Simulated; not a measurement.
## Angle-resolved view of monolayer TiBrO

Wanted: the bands by layer, the work function or ionisation potential, and valence spectra of monolayer TiBrO.

Method: DFT, PBEsol, plane-wave PAW, default files, scalar-relativistic, in the first sound run; inputs show where later runs differ.

### Step 1. Starting point

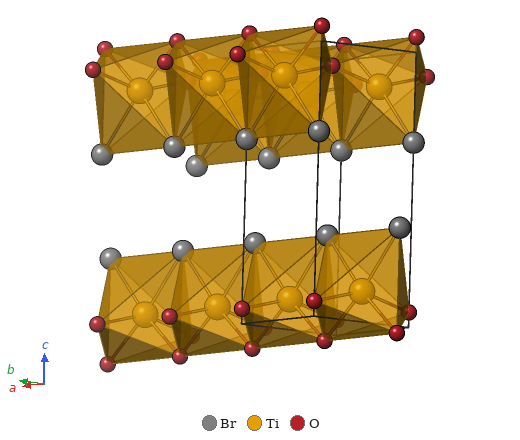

The cell as given, from a free direction (bromine grey, titanium orange, oxygen red). 3×1×1 cells are drawn. Some periodic images of atoms are drawn too.

### Step 2. The crystal that the slab is cut from

The crystal itself, as given and without relaxation, is the reference for what the surface changes.

Input file input.yaml:

```yaml
crystal:
  lattice:
    - [3.487, 0.0, 0.0]
    - [0.0, 3.787, 0.0]
    - [0.0, 0.0, 8.529]
  atoms:
    - { symbol: Br, position: [0.0, 0.0, 0.672] }
    - { symbol: Br, position: [0.5, 0.5, 0.328] }
    - { symbol: Ti, position: [0.5, 0.0, 0.8892] }
    - { symbol: Ti, position: [0.0, 0.5, 0.1108] }
    - { symbol: O, position: [0.0, 0.0, 0.055] }
    - { symbol: O, position: [0.5, 0.5, 0.945] }
kpoints:
  mp_grid: { grid: [8, 6, 4] }
scf:
  occupations: { method: fermi_dirac, width: 0.02 }
  n_extra_bands: 4
hamiltonian:
  xc: pbesol
  pseudopotentials: { kind: paw }
output:
  forces: true
  stress: true
```

Command:

```console
dft run input.yaml --threads 4 --pin off --max-ram 8192MiB --backend cpu --events-out ev --progress --plain --runs-dir out
```

Numbers of over 12 decimals in the logs are rounded to 6 here.

Log:

```text
scf.n_extra_bands = 4 over 25 filled bands (N_el = 50.0): the run solves 29 bands
Engine: dft, aarch64-unknown-linux-gnu
Pseudopotentials: kind: paw
Pseudopotential: Br, paw, valence charge 7, recommended cutoff 420 eV (normal), Br.paw
Pseudopotential: Ti, paw, valence charge 12, recommended cutoff 420 eV (normal), Ti.paw
Pseudopotential: O, paw, valence charge 6, recommended cutoff 420 eV (normal), O.paw
Functional definition: PBEsol
  exchange = pbesol_x
  correlation = pbesol_c
Crystal: 6 atoms, lattice volume = 112.628 Å³
Basis set: ecut = 420 eV, 2215 PW (Γ), exchange–correlation on 48×54×120 points (8 copies of the dense FFT grid, shifted against one another)
Bands: 29, of which v1, the nominal top of the filled ones, is band 25 counted from 1 (24 counted from 0)
Symmetry: 8 space group operations
Space group: Pmmn (ITA 59), of the structure as read, at distance tolerance 4.8e-5 Å
k-points: 60 of 192
Non-local potential: Br, projectors of the file, l = 0: 2, l = 1: 2, l = 2: 2
Non-local potential: Ti, projectors of the file, l = 0: 3, l = 1: 2, l = 2: 3, l = 3: 1
Non-local potential: O, projectors of the file, l = 0: 2, l = 1: 2, l = 2: 1
PAW form: soft (Blöchl's): semilocal exchange-correlation on the pseudo side does not see the compensation charge
PAW frozen core: Br, regenerated for the run's functional, and the local potential with it (the file was generated under x = pbe(κ = 0.804, μ = 0.219515), c = pbe(β = 0.066725))
PAW frozen core: Ti, regenerated for the run's functional, and the local potential with it (the file was generated under x = pbe(κ = 0.804, μ = 0.219515), c = pbe(β = 0.066725))
PAW frozen core: O, regenerated for the run's functional, and the local potential with it (the file was generated under x = pbe(κ = 0.804, μ = 0.219515), c = pbe(β = 0.066725))
PAW one-centre angular grid: Br, 110 points (default); XC on 64 Gauss nodes
PAW one-centre angular grid: Ti, 590 points (default); XC on 64 Gauss nodes
PAW one-centre angular grid: O, 110 points (default); XC on 64 Gauss nodes
Initial density: superposition of atomic densities (neutral atoms: chi_scale 0, normalization atom), corrected by the library's trained network
Initial wavefunctions: pseudopotential atomic-orbital guess
Functional: x = pbesol(κ = 0.804, μ = 0.123457), c = pbesol(β = 0.046)
SCF iter   1: F=—  HF=-11549.969291 eV  |F-HF|=—  |Δ(HF+E_count)|=         —  Δρ=1.03e-2  dr2=7.41e-2  ethr=1.77e-3  ⟨swp⟩=6.8  Hψ=8021  notcnv=0
preconditioner: auto → LDOS  [metal: Δε(μ)=0.039 eV  Ē_g=8.465 eV  σ=0.020 eV  W_gap=0.41  n_scr=26 (ndim 8)  ℏωp=20.4 eV  f_vac=0.069  D(μ)=5.37/eV (n_scr^D=54)  β→1.0]
SCF iter   2: F=—  HF=-11549.955828 eV  |F-HF|=—  |Δ(HF+E_count)|=   1.35e-2  Δρ=6.87e-3  dr2=2.53e-2  ethr=1.48e-4  ⟨swp⟩=2.6  Hψ=4121  notcnv=0
SCF iter   3: F=—  HF=-11549.947722 eV  |F-HF|=—  |Δ(HF+E_count)|=   8.11e-3  Δρ=1.03e-3  dr2=7.12e-4  ethr=5.05e-5  ⟨swp⟩=3.0  Hψ=3671  notcnv=0
SCF iter   4: F=—  HF=-11549.947625 eV  |F-HF|=—  |Δ(HF+E_count)|=   9.64e-5  Δρ=2.54e-4  dr2=6.26e-5  ethr=1.42e-6  ⟨swp⟩=2.6  Hψ=3443  notcnv=0
SCF iter   5: F=—  HF=-11549.947578 eV  |F-HF|=—  |Δ(HF+E_count)|=   4.79e-5  Δρ=1.01e-4  dr2=1.39e-5  ethr=1.25e-7  ⟨swp⟩=2.4  Hψ=3292  notcnv=0
SCF iter   6: F=—  HF=-11549.947578 eV  |F-HF|=—  |Δ(HF+E_count)|=   3.97e-7  Δρ=4.50e-5  dr2=1.92e-6  ethr=2.77e-8  ⟨swp⟩=2.0  Hψ=2511  notcnv=0
SCF iter   7: F=-11549.947577 eV  HF=-11549.947577 eV  |F-HF|=4.37e-8  |Δ(HF+E_count)|=   6.11e-7  Δρ=8.78e-6  dr2=8.26e-8  ethr=2.00e-10  ⟨swp⟩=3.9  Hψ=8482  notcnv=0
SCF 1 converged in 7 iterations: F = -11549.947577 eV  dr2 = 8.26e-8
  greatest PAW one-centre occupation: 0.999 electrons in one spin orbital (limit 2), on the Ti atom at site 3 (counted from 0), in its partial waves of l = 0
SCF converged after 7 iterations
Free energy (F): -11549.947577 eV
Harris-Foulkes:  -11549.947577 eV  (|F-HF|=4.37e-8)
Internal energy: -11549.939317 eV  (E = F + TS)
E sigma→0 (E₀):  -11549.943447 eV
Entropy (-TS):   -0.008260 eV (-1.377 meV/atom)
Fermi energy:    8.066325 eV
--- Per-component energies (eV) ---
  E_band       = -517.580057
  E_kinetic    = 1157.842627
  E_local      = -5784.159436  (includes V_loc(G=0)·N_el)
  E_nonlocal   = 255.003222
  E_hartree    = 2461.782417
  E_xc         = -861.600587
  E_vxc        = -637.013769  (∫ρ·V_xc dr)
  E_paw        = -6753.887563  (= ΣΔE_a)
  E_vpaw       = -432.842601  (= ΣTr[D̂ρ^β])
  E_aug_tail   = 0.005206  (compensation charges beyond the density's cutoff)
  E_ewald      = -2025.459087
  E_core_change = 0.533885  (= ΣΔE_core)
  E_smearing   = -0.008260  (= −TS)
  E_closure    = -0.000000  (closes the sum)
  Σ components = -11549.947577   (vs F -11549.947577, Δ=0.00e0)
--- Forces (eV/Å), atoms counted from 1 ---
  atom   1  Br     0.00000000     0.00000000     0.19818773
  atom   2  Br     0.00000000     0.00000000    -0.19818773
  atom   3  Ti     0.00000000     0.00000000     0.70912927
  atom   4  Ti     0.00000000     0.00000000    -0.70912927
  atom   5  O      0.00000000     0.00000000    -0.07357666
  atom   6  O      0.00000000     0.00000000     0.07357666
  max |Σ_I F_I| component: 1.11e-16 eV/Å
--- Stress (GPa, compression-positive) ---
       -6.912438       0.000000       0.000000
        0.000000      -2.018106       0.000000
        0.000000       0.000000      -3.221532
  P = ⅓ Tr σ = -4.0507 GPa (-40.507 kbar)
```

Elapsed: 2.6 s, on 4 threads of Arm Neoverse V2, shared host; peak memory 0.49 GiB; 9.6 s of CPU time.

This run has no spin polarisation, although Ti can carry a moment.

Numbers from this step:

| Property | Result |
| --- | --- |
| free energy | -11549.9476 eV |
| energy at zero smearing | -11549.9434 eV |
| smearing term TS | 0.008260 eV |
| Fermi energy | 8.066 eV |
| symmetry operations | 8 |
| pressure | -4.051 GPa |

The largest force, 0.71 eV/Å, shows that the atoms would still move at this level, mesh and basis. At -4.1 GPa the cell is away from the equilibrium volume of this level: left free, it would shrink.

### Step 3. Relaxation

System of this step: TiBrO. The cell holds 6 atoms: 2 Br, 2 Ti and 2 O. Its edges and angles: a = 3.487 Å, b = 3.787 Å, c = 20.595 Å, α = 90.0°, β = 90.0°, γ = 90.0°. It derives from TiBrO. How the cell was made: sheets cut from a layered crystal; 1 sheet. Regions: L1, 1 atom (1 Br); L2, 1 atom (1 Ti); L3, 1 atom (1 O); in, 2 atoms (1 O and 1 Ti); rest, 1 atom (1 Br). Vacuum lies along c.

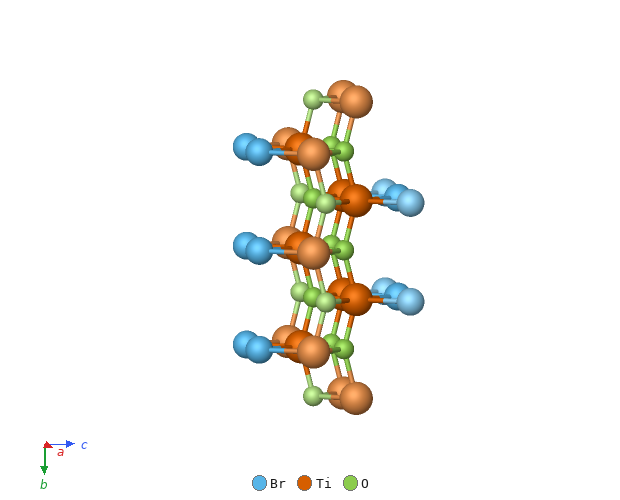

The cell of this step (bromine blue, titanium orange, oxygen green). 1×2×1 cells are drawn. Some periodic images of atoms are drawn too.

Levels and vacuum steps follow bond lengths, so the atoms are relaxed first. A dispersion term is on.

Input file input.yaml:

```yaml
crystal:
  lattice:
    - [3.487, 0.0, 0.0]
    - [0.0, 3.787, 0.0]
    - [0.0, 0.0, 20.595024]
  atoms:
    - { symbol: Br, position: [0.5, 0.5, 0.635834365] }
    - { symbol: Ti, position: [0.0, 0.5, 0.545885511], spin: -0.6 }
    - { symbol: O, position: [0.0, 0.0, 0.522777104] }
    - { symbol: O, position: [0.5, 0.5, 0.477222896] }
    - { symbol: Ti, position: [0.5, 0.0, 0.454114489], spin: 0.6 }
    - { symbol: Br, position: [0.0, 0.0, 0.364165635] }
magnetization:
  spin_polarized: true
kpoints:
  mp_grid: { grid: [6, 6, 1] }
scf:
  occupations: { method: fermi_dirac, width: 0.02 }
  n_extra_bands: 8
hamiltonian:
  xc: pbesol
  pseudopotentials: { kind: paw }
  dispersion: d3bj
output:
  forces: true
  write_potential: true
  volumetric_format: []
relax:
  f_tol: 0.03
  max_steps: 45
```

Log:

```text
[...]
Crystal: 6 atoms, lattice volume = 271.963 Å³
Basis set: ecut = 420 eV, 5311 PW (Γ), exchange–correlation on 48×54×288 points (8 copies of the dense FFT grid, shifted against one another)
Bands: 33, of which v1, the nominal top of the filled ones, is band 25 counted from 1 (24 counted from 0)
Symmetry: 4 space group operations
[...]
k-points: 16 of 36
[...]
Starting moments: Σ|m| = 1.2 μB on 2 of 6 sites
Starting magnetic order: antiferromagnet; an inversion exchanges its spin sublattices: spin-degenerate at every k-point
[...]
SCF iter   1: F=—  HF=-11555.733329 eV  |F-HF|=—  |Δ(HF+E_count)|=         —  Δρ=3.50e-2 (↑3.50e-2 ↓3.50e-2)  dr2=1.61e1  dr2_m=4.52e-2  M=-0.000 μB ∫|m|=1.168 μB  β_m=0.30  ethr=3.10e-3  ⟨swp⟩=9.7  Hψ=5461  notcnv=0
[...]
spin=Collinear: Resta preconditioning applied to the charge; magnetization (m = ρ↑ − ρ↓) channel mixes plain (no charge-response kernel on spin).
SCF iter   2: F=—  HF=-11551.402102 eV  |F-HF|=—  |Δ(HF+E_count)|=    4.33e0  Δρ=1.12e-2 (↑1.12e-2 ↓1.12e-2)  dr2=1.55e0  dr2_m=2.65e-2  M=-0.000 μB ∫|m|=1.204 μB  β_m=0.35  ethr=3.10e-3  ⟨swp⟩=3.3  Hψ=2736  notcnv=0  defer=64
[...]
spin=Collinear: LDOS preconditioning applied to the charge; magnetization (m = ρ↑ − ρ↓) channel mixes plain (no charge-response kernel on spin).
SCF iter   3: F=—  HF=-11551.035825 eV  |F-HF|=—  |Δ(HF+E_count)|=   3.66e-1  Δρ=6.44e-3 (↑6.43e-3 ↓6.44e-3)  dr2=2.30e-1  dr2_m=1.31e-2  M=-0.000 μB ∫|m|=1.268 μB  β_m=0.54  ethr=3.10e-3  ⟨swp⟩=2.2  Hψ=1557  notcnv=0  defer=52
[...]
SCF iter  11: F=-11551.137654 eV  HF=-11551.137654 eV  |F-HF|=2.65e-8  |Δ(HF+E_count)|=   2.42e-8  Δρ=2.58e-6 (↑2.58e-6 ↓2.40e-6)  dr2=2.31e-8  dr2_m=7.83e-9  M=-0.000 μB ∫|m|=1.870 μB  ethr=7.70e-10  ⟨swp⟩=8.5  Hψ=8009  notcnv=0
SCF 1 converged in 11 iterations: F = -11551.137654 eV  dr2 = 2.31e-8
[...]
relax step   1: F+E_penalty+E_count = -11551.13765448 eV  Δ(F+E_penalty+E_count) = +0.000e0 eV  max|allowed force component| = 7.555e-1 eV/Å  Δτ_max = 0.0000 Å  (11 SCF iters, dr2 threshold 2.25e-5 eV, accepted)
[...]
Starting moments: Σ|m| = 1.2 μB on 2 of 6 sites; this step starts from the density that it was given
[...]
iter 1 solved again at ethr=6.43e-5 eV; its pass at ethr=3.10e-3 eV (dr2=3.21e-2 eV) is discarded
[...]
SCF iter   7: F=-11551.230419 eV  HF=-11551.230420 eV  |F-HF|=8.64e-7  |Δ(HF+E_count)|=   1.56e-6  Δρ=1.46e-5 (↑1.46e-5 ↓1.46e-5)  dr2=1.72e-6  dr2_m=2.58e-7  M=-0.000 μB ∫|m|=1.708 μB  ethr=1.15e-8  ⟨swp⟩=10.0  Hψ=8785  notcnv=0
SCF 2 converged in 7 iterations: F = -11551.230419 eV  dr2 = 1.72e-6
relax step   2: F+E_penalty+E_count = -11551.23041945 eV  Δ(F+E_penalty+E_count) = -9.276e-2 eV  max|allowed force component| = 5.500e-1 eV/Å  Δτ_max = 0.0897 Å  (7 SCF iters, dr2 threshold 3.57e-5 eV, accepted)
SCF iter   1: F=—  HF=-11551.253279 eV  |F-HF|=—  |Δ(HF+E_count)|=         —  Δρ=2.47e-3 (↑2.47e-3 ↓2.47e-3)  dr2=1.40e-2  dr2_m=9.56e-3  M=-0.000 μB ∫|m|=1.574 μB  β_m=0.65  ethr=1.62e-4  ⟨swp⟩=5.5  Hψ=3362  notcnv=0  defer=48
[...]
SCF iter   6: F=-11551.256993 eV  HF=-11551.256994 eV  |F-HF|=1.15e-7  |Δ(HF+E_count)|=   2.02e-6  Δρ=1.47e-5 (↑1.45e-5 ↓1.47e-5)  dr2=8.46e-7  dr2_m=2.70e-7  M=-0.000 μB ∫|m|=1.545 μB  ethr=7.38e-9  ⟨swp⟩=9.9  Hψ=8579  notcnv=0
SCF 3 converged in 6 iterations: F = -11551.256993 eV  dr2 = 8.46e-7
relax step   3: F+E_penalty+E_count = -11551.25699340 eV  Δ(F+E_penalty+E_count) = -2.657e-2 eV  max|allowed force component| = 1.260e-1 eV/Å  Δτ_max = 0.0460 Å  (6 SCF iters, dr2 threshold 1.89e-5 eV, accepted)
[... from here on, the SCF cycles and remarks between the steps are left out ...]
relax step   4: F+E_penalty+E_count = -11551.25871401 eV  Δ(F+E_penalty+E_count) = -1.721e-3 eV  max|allowed force component| = 5.072e-2 eV/Å  Δτ_max = 0.0073 Å  (7 SCF iters, dr2 threshold 9.92e-7 eV, accepted)
relax step   5: F+E_penalty+E_count = -11551.26020713 eV  Δ(F+E_penalty+E_count) = -1.493e-3 eV  max|allowed force component| = 4.475e-2 eV/Å  Δτ_max = 0.0114 Å  (9 SCF iters, accepted)
relax step   6: F+E_penalty+E_count = -11551.26245220 eV  Δ(F+E_penalty+E_count) = -2.245e-3 eV  max|allowed force component| = 7.004e-2 eV/Å  Δτ_max = 0.0114 Å  (9 SCF iters, accepted)
relax step   7: F+E_penalty+E_count = -11551.27624794 eV  Δ(F+E_penalty+E_count) = -1.380e-2 eV  max|allowed force component| = 1.769e-1 eV/Å  Δτ_max = 0.0289 Å  (7 SCF iters, dr2 threshold 3.82e-6 eV, accepted)
relax step   8: F+E_penalty+E_count = -11551.33210022 eV  Δ(F+E_penalty+E_count) = -5.585e-2 eV  max|allowed force component| = 3.463e-1 eV/Å  Δτ_max = 0.0455 Å  (20 SCF iters, dr2 threshold 3.13e-5 eV, accepted)
relax step   9: F+E_penalty+E_count = -11551.38840998 eV  Δ(F+E_penalty+E_count) = -5.631e-2 eV  max|allowed force component| = 4.587e-1 eV/Å  Δτ_max = 0.1121 Å  (8 SCF iters, dr2 threshold 1.00e-4 eV, accepted)
relax step  10: F+E_penalty+E_count = -11551.42041758 eV  Δ(F+E_penalty+E_count) = -3.201e-2 eV  max|allowed force component| = 1.051e-1 eV/Å  Δτ_max = 0.0390 Å  (5 SCF iters, dr2 threshold 1.00e-4 eV, accepted)
SCF iter   1: F=—  HF=-11551.422200 eV  |F-HF|=—  |Δ(HF+E_count)|=         —  Δρ=4.01e-4 (↑4.01e-4 ↓4.01e-4)  dr2=9.69e-4  dr2_m=1.65e-4  M=-0.000 μB ∫|m|=0.002 μB  β_m=0.65  ethr=4.72e-5  ⟨swp⟩=3.1  Hψ=2424  notcnv=0  defer=44
[...]
SCF iter   8: F=-11551.422028 eV  HF=-11551.422028 eV  |F-HF|=3.41e-9  |Δ(HF+E_count)|=   6.64e-9  Δρ=6.31e-7 (↑5.85e-7 ↓6.31e-7)  dr2=4.31e-9  dr2_m=3.82e-11  M=0.000 μB ∫|m|=0.000 μB  ethr=9.45e-11  ⟨swp⟩=7.9  Hψ=6762  notcnv=0
[...]
SCF 11 converged in 8 iterations: F = -11551.422028 eV  dr2 = 4.31e-9
relax step  11: F+E_penalty+E_count = -11551.42202818 eV  Δ(F+E_penalty+E_count) = -1.611e-3 eV  max|allowed force component| = 1.276e-2 eV/Å  Δτ_max = 0.0113 Å  (8 SCF iters, accepted)
NSCF: frozen V_eff on 16 k-points
the band table was solved once a step of the walk had ended and its energy, with any forces and stress, was formed, with the checks that follow a solve (5910 applications of the Hamiltonian). They found nothing against the state; the energy, forces and stress were not computed again (output.eigenvalues in the input reference)
WARN: The output density's exchange-correlation potential varies sharply where the density is thin. Do not read a vacuum level from v_tot or v_xc, or from such a field of the output density. On a cell that repeats whose density bears no net charge and no dipole along the vacuum's axis use v_es (v_loc + v_h of the components); under efield.dipole_correction with no amplitude use v_es + v_field, which holds any externa [...]
SCF converged after 8 iterations
Magnetization: 0.0000 μB (25.0000 up, 25.0000 down)
Absolute magnetization: 0.0000 μB (∫|ρ↑−ρ↓|, with the PAW one-centre terms)
[...]
Per-site moments (μB) at R_I (Å): [(-3.717398369966754e-7, 1.062504), (3.62739864120805e-6, 0.781646), (-5.923841851486112e-7, 0.781646), (6.132285284546764e-7, 0.781647), (-3.631147160568436e-6, 0.781647), (3.684024707836611e-7, 1.062516)]
Free energy (F): -11551.422028 eV
[...]
Internal energy: -11551.421261 eV  (E = F + TS)
E sigma→0 (E₀):  -11551.421645 eV
Entropy (-TS):   -0.000767 eV (-0.128 meV/atom)
Fermi energy:    0.222870 eV
[...]
--- Forces (eV/Å), atoms counted from 1 ---
  atom   1  Br     0.00000000     0.00000000     0.01265418
  atom   2  Ti     0.00000000     0.00000000     0.01253266
  atom   3  O      0.00000000     0.00000000    -0.01213911
  atom   4  O      0.00000000     0.00000000     0.01201196
  atom   5  Ti     0.00000000     0.00000000    -0.01276327
  atom   6  Br     0.00000000     0.00000000    -0.01230714
  max |Σ_I F_I| component: 1.07e-5 eV/Å
--- Band table (eV; the first three rows and the last of 32) ---
  k-point 0 ↑: bands = [... 21 lower, -2.4375, -2.3530, -2.2405, -0.9491, -0.1233, 0.7392, 1.0183, 1.1358, ... 4 higher]
  k-point 1 ↑: bands = [... 21 lower, -2.6354, -2.4532, -2.3308, -0.3063, -0.1331, 0.9740, 1.0804, 1.2224, ... 4 higher]
  k-point 2 ↑: bands = [... 21 lower, -2.8023, -2.5304, -2.3887, 0.0351, 0.8112, 0.8955, 1.7308, 1.8398, ... 4 higher]
  k-point 15 ↓: bands = [... 21 lower, -3.6788, -3.1120, -3.1119, 0.8104, 0.8104, 1.8484, 1.8484, 2.1146, ... 4 higher]
--- Relaxed structure (11 steps of the walk, 11 accepted, 0 SCFs on fresh bases) ---
  F+E_penalty+E_count = -11551.42202818 eV   max|allowed force component| = 1.276e-2 eV/Å
  atoms:
    - { symbol: Br, position: [0.500000, 0.500000, 0.622766] }
    - { symbol: Ti, position: [0.0, 0.500000, 0.530706] }
    - { symbol: O, position: [0.0, 0.0, 0.527169] }
    - { symbol: O, position: [0.500000, 0.500000, 0.472832] }
    - { symbol: Ti, position: [0.500000, 0.0, 0.469295] }
    - { symbol: Br, position: [0.0, 0.0, 0.377232] }
```

Wall time 76 s (4 threads); peak memory 0.7 GiB; 4.9 min of CPU time.

Step by step:

```csv
step,energy less that of the first step (eV),largest force component (eV/Å)
1,0.0000,0.7556
2,-0.0928,0.5500
3,-0.1193,0.1260
4,-0.1211,0.0507
5,-0.1226,0.0447
6,-0.1248,0.0700
7,-0.1386,0.1769
8,-0.1944,0.3463
9,-0.2508,0.4587
10,-0.2828,0.1051
11,-0.2844,0.0128
```

The run keeps the 4 symmetry operations that it works with, so distortions that break them were not tested.

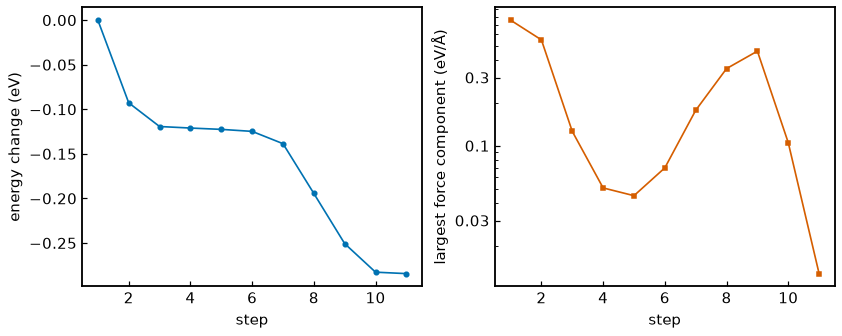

Energy and largest force along the relaxation.

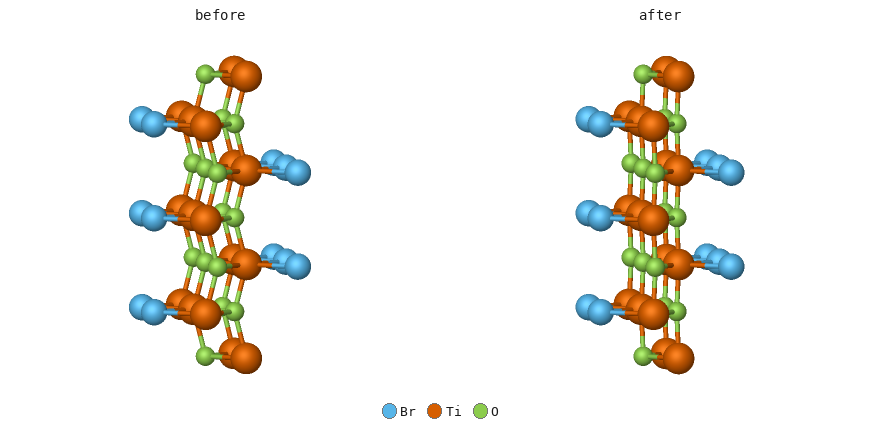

The structure before and after the relaxation, drawn at the same scale.

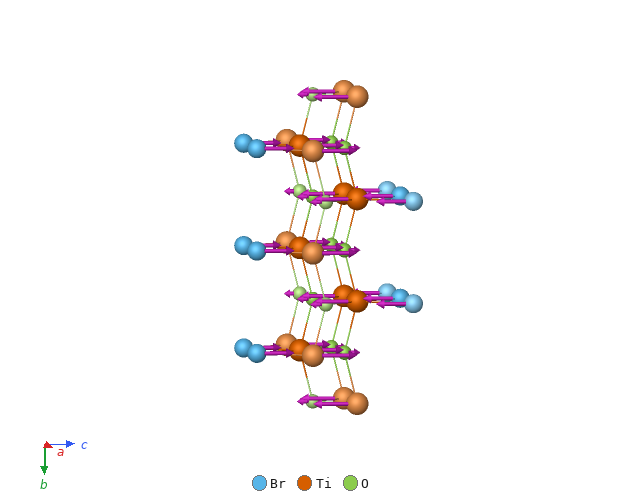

Displacements in the relaxation, exaggerated; the longest in the cell stands for 0.31 Å. 1×2×1 cells are drawn. Some periodic images of atoms are drawn too.

The atoms that moved most (Å):

```csv
atom,dx,dy,dz,length
Ti5,0.000,0.000,0.313,0.313
Ti2,0.000,0.000,-0.313,0.313
Br1,0.000,0.000,-0.269,0.269
Br6,0.000,0.000,0.269,0.269
O3,0.000,0.000,0.090,0.090
O4,0.000,0.000,-0.090,0.090
```

Final coordinates:

```xyz
6
Lattice="3.4870 0.0000 0.0000 0.0000 3.7870 0.0000 0.0000 0.0000 20.5950" Properties=species:S:1:pos:R:3
Br    1.7435    1.8935   12.8259
Ti    0.0000    1.8935   10.9299
O     0.0000    0.0000   10.8571
O     1.7435    1.8935    9.7380
Ti    1.7435    0.0000    9.6651
Br    0.0000    0.0000    7.7691
```

This step gave:

* free energy: -11551.4220 eV
* energy at zero smearing: -11551.4216 eV
* smearing term TS: 7.67e-4 eV
* Fermi energy: 0.2229 eV
* symmetry operations: 4
* work function, upper face: 4.861 eV
* work function, lower face: 4.861 eV

The relaxation ends 47 meV an atom lower, with a largest force component of 0.013 eV/Å. The starting moments have collapsed: the run ends non-magnetic.

[end of part 1 of 4]

[Logs are printed without paths, hosts, clocks, repeated set-up lines and the standing remarks that a program may print on its own settings, such as how far it seeks lower states.]

[Hosts, paths, dates, database ids (printed as entryN), source tags and the programs' standing remarks are cut or masked in the printed files.]

[Maps of the electrostatic potential energy from the program leave out the sawtooth potential of an applied field or a dipole correction, so their vacuum need not be flat; work functions include it.]
